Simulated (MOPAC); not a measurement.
**PM6-ORG run of HOI (hypoiodous acid)**

What is the adiabatic ionisation energy of HOI (hypoiodous acid) at PM6-ORG? 

The calculation is run with MOPAC 23.2.5.

4 further runs of the same task are left out: 4 set aside as unsound or not needed.

**The experiment to reproduce.**

Active Thermochemical Tables quotes, for the gas at 298.15 K: heat of formation -14.7 kcal/mol.

How close the calculation comes is told below.

## Step 1: The molecule

HOI: 3 atoms, total charge 0, spin state singlet. SMILES: `OI`. All atoms were displaced at random from a relaxed shape. The run starts from this shape.

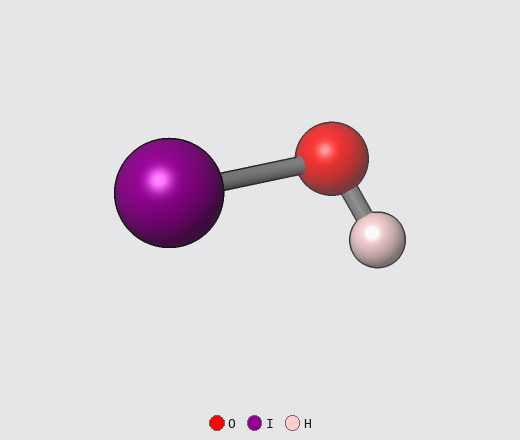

The structure, seen from a chosen angle (oxygen red, iodine purple, hydrogen pink).

## Step 2: A structure relaxation at PM6-ORG

File calc.mop:

```
PM6-ORG MULLIK CYCLES=300 DISP GNORM=0.01 GRADIENTS SINGLET AUX(PRECISION=6) T=10M THREADS=1
job HIO

O -0.381649 1 -0.468842 1 -0.228626 1
I 1.263476 1 0.128698 1 0.699405 1
H -0.886778 1 0.341821 1 -0.449067 1
```

On the command line:

```console
$ mopac calc.mop
```

calc.out:

```text
MOPAC v23.2.5
PM6-ORG CALCULATION RESULTS
[...]
 *  GNORM      - EXIT WHEN GRADIENT NORM DROPS BELOW 0.010
[...]
           Empirical Formula: H O I  =     3 atoms
      MOLECULAR POINT GROUP   :   Cs
[...]
 CYCLE:     1 TIME:   0.000 TIME LEFT: 10.00M  GRAD.:    31.227 HEAT: -33.93747
[...]
 CYCLE:    19 TIME:   0.000 TIME LEFT: 10.00M  GRAD.:     0.022 HEAT: -34.67446
[...]
     SCF FIELD WAS ACHIEVED
[...]
                              SUM =        -34.67446 KCAL/MOL = FINAL HEAT OF FORMATION
          TOTAL ENERGY            =       -556.98526 EV
          ELECTRONIC ENERGY       =       -918.57239 EV
          CORE-CORE REPULSION     =        361.58713 EV
          COSMO AREA              =         80.57 SQUARE ANGSTROMS
          COSMO VOLUME            =         64.75 CUBIC ANGSTROMS
          GRADIENT NORM           =          0.02206          =       0.01274 PER ATOM
          IONIZATION POTENTIAL    =          9.450948 EV
          HOMO LUMO ENERGIES (EV) =         -9.451 -1.960
          NO. OF FILLED LEVELS    =          7
          MOLECULAR WEIGHT        =        143.9118         POINT GROUP:  Cs
[...]
                             CARTESIAN COORDINATES
   1    O       -0.345848928    -0.453161361    -0.208257102
   2    I        1.248829873     0.124081163     0.691188588
   3    H       -0.865069786     0.331151231    -0.438025151
           Empirical Formula: H O I  =     3 atoms
      MOLECULAR POINT GROUP   :   Cs
[...]
              NET ATOMIC CHARGES AND DIPOLE CONTRIBUTIONS
  ATOM NO.   TYPE          CHARGE      No. of ELECS.   s-Pop       p-Pop       d-Pop
    1          O          -0.463611        6.4636     1.88488     4.57873
    2          I           0.143034        6.8570     1.89499     4.88303     0.07895
    3          H           0.320576        0.6794     0.67942
 DIPOLE           X         Y         Z       TOTAL
 POINT-CHG.     0.296     1.604     0.264     1.653
 HYBRID        -0.415    -0.036    -0.227     0.475
 SUM           -0.119     1.569     0.037     1.574
[...]
 * JOB ENDED NORMALLY *
[...]
```

Run time: 0.04 s. Hardware: 1 thread of Arm Neoverse V1, shared host.

The path in brief:

```csv
step,energy from the first frame kept (eV),largest force (eV/Å)
0,0.0000,0.9131
1,-0.0253,0.5178
2,-0.0303,0.2739
3,-0.0316,0.0775
4,-0.0317,0.0503
5,-0.0319,0.0175
6,-0.0320,0.0041
7,-0.0320,0.0016
8,-0.0320,0.0007
9,-0.0320,0.0007
10,-0.0320,0.0007
11,-0.0320,0.0007
12,-0.0320,0.0007
13,-0.0320,0.0008
14,-0.0320,0.0007
15,-0.0320,0.0007
16,-0.0320,0.0007
17,-0.0320,0.0007
18,-0.0320,0.0007
```

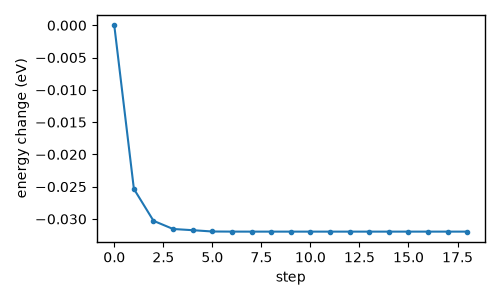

Energy along the run.

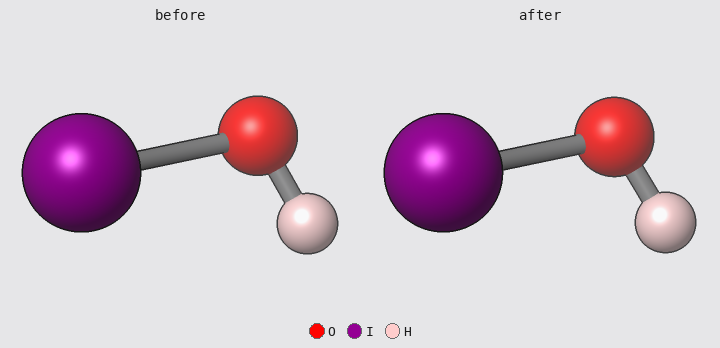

Before and after, at one scale.

After the run. Bond lengths: O1–I2 1.920 Å, O1–H3 0.968 Å. Angles: I2–O1–H3 108.2°.

## Step 3: The doublet cation: a geometry optimisation at PM6-ORG

File hio.mop:

```
pm6-org cycles=300 disp charge=1 gnorm=0.05 uhf doublet aux(precision=9) threads=1
HIO charge 1

O     -0.345849 +1    -0.453161 +1    -0.208257 +1
I      1.248830 +1     0.124081 +1     0.691189 +1
H     -0.865070 +1     0.331151 +1    -0.438025 +1
```

On the command line:

```console
$ mopac hio.mop
```

hio.out:

```text
MOPAC v23.2.5
PM6-ORG CALCULATION RESULTS
[...]
 *  GNORM      - EXIT WHEN GRADIENT NORM DROPS BELOW 0.050
[...]
           Empirical Formula: H O I  =     3 atoms
      MOLECULAR POINT GROUP   :   Cs
[...]
 CYCLE:     1 TIME:   0.016 TIME LEFT:  2.00D  GRAD.:    39.884 HEAT:  178.5753
[...]
 CYCLE:    10 TIME:   0.000 TIME LEFT:  2.00D  GRAD.:     0.047 HEAT:  176.9145
[...]
     SCF FIELD WAS ACHIEVED
[...]
                              SUM =        176.91447 KCAL/MOL = FINAL HEAT OF FORMATION
          TOTAL ENERGY            =       -547.84879 EV
          ELECTRONIC ENERGY       =       -918.18388 EV
          CORE-CORE REPULSION     =        370.33509 EV
          COSMO AREA              =         79.76 SQUARE ANGSTROMS
          COSMO VOLUME            =         63.93 CUBIC ANGSTROMS
          GRADIENT NORM           =          0.04691          =       0.02709 PER ATOM
          IONIZATION POTENTIAL    =         15.801062 EV
          ALPHA SOMO LUMO (EV)    =        -17.097 -8.542
          BETA  SOMO LUMO (EV)    =        -15.801 -8.919
          NO. OF ALPHA ELECTRONS  =          7
          NO. OF BETA  ELECTRONS  =          6
          MOLECULAR WEIGHT        =        143.9118         POINT GROUP:  Cs
[...]
                             CARTESIAN COORDINATES
   1    O       -0.284596637    -0.418639756    -0.172907551
   2    I        1.229946006     0.114683731     0.680371651
   3    H       -0.897216355     0.299057154    -0.457483939
           Empirical Formula: H O I  =     3 atoms
      MOLECULAR POINT GROUP   :   Cs
[...]
              NET ATOMIC CHARGES AND DIPOLE CONTRIBUTIONS
  ATOM NO.   TYPE          CHARGE      No. of ELECS.   s-Pop       p-Pop       d-Pop
    1          O          -0.340626        6.3406     1.86029     4.48034
    2          I           0.958344        6.0417     1.87952     4.05297     0.10916
    3          H           0.382282        0.6177     0.61772
 DIPOLE           X         Y         Z       TOTAL
 POINT-CHG.    -0.548     1.490    -0.199     1.600
 HYBRID        -0.253    -0.031    -0.139     0.290
 SUM           -0.801     1.458    -0.338     1.698
[...]
                    (S**2)  =    1.015932
[...]
 * JOB ENDED NORMALLY *
[...]
```

Run time: 0.06 s. Hardware: 1 thread of Arm Neoverse V1, shared host.

Steps, from the record of the run:

| step | energy from the first frame kept (eV) | largest force (eV/Å) |
| --- | --- | --- |
| 0 | 0.0000 | 1.3530 |
| 1 | -0.0490 | 0.7552 |
| 2 | -0.0691 | 0.2415 |
| 3 | -0.0704 | 0.1141 |
| 4 | -0.0712 | 0.0800 |
| 5 | -0.0719 | 0.0417 |
| 6 | -0.0720 | 0.0129 |
| 7 | -0.0720 | 0.0082 |
| 8 | -0.0720 | 0.0143 |
| 9 | -0.0720 | 0.0015 |

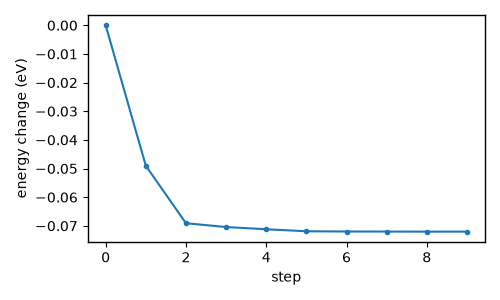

Energy along the run.

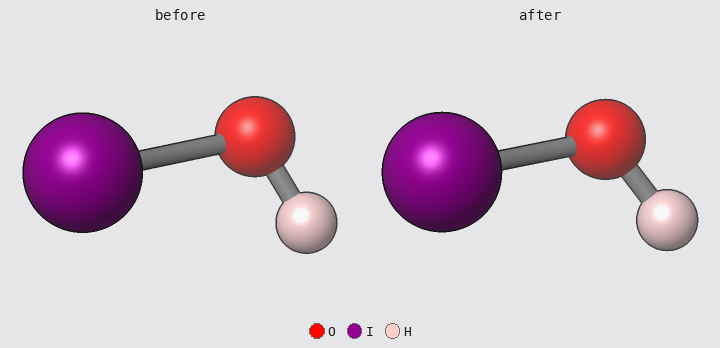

Before and after, at one scale.

After the run. Bond lengths: O1–I2 1.818 Å, O1–H3 0.986 Å. Angles: I2–O1–H3 116.1°.

## Step 4: What came out

Level: PM6-ORG.

```
                                                               quantity           value
                                run 1, PM6-ORG: total energy at the end    -20.46883 Eh
                                          run 1, PM6-ORG: dipole moment          1.57 D
                                            run 1, PM6-ORG: HOMO energy        -9.45 eV
                                            run 1, PM6-ORG: LUMO energy        -1.96 eV
                                          run 1, PM6-ORG: HOMO–LUMO gap         7.49 eV
                                      run 1, PM6-ORG: dispersion energy   -13.17 kJ/mol
                                      run 1, PM6-ORG: heat of formation  -34.7 kcal/mol
                                doublet cation: total energy at the end    -20.13307 Eh
                             doublet cation: HOMO energy (over α and β)       -15.80 eV
                             doublet cation: LUMO energy (over α and β)        -8.92 eV
                                      doublet cation: dispersion energy    -9.41 kJ/mol
                                      doublet cation: heat of formation  176.9 kcal/mol
                                                   doublet cation: ⟨S²⟩           1.016
adiabatic ionisation energy (to the doublet cation, no zero-point term)        9.175 eV
```

The adiabatic ionisation energy (to the doublet cation, no zero-point term) is 9.18 eV (885 kJ/mol). The optimisation (run 1, PM6-ORG) took 18 steps and changed the energy by -0.032 eV. The measured heat of formation at 298 K is -14.7 kcal/mol (Active Thermochemical Tables); the method is off by -20.0 kcal/mol. ⟨S²⟩ (doublet cation) is 1.02 where a pure doublet has 0.75: the reference is spin-contaminated. The optimisation (doublet cation) took 9 steps and changed the energy by -0.072 eV.
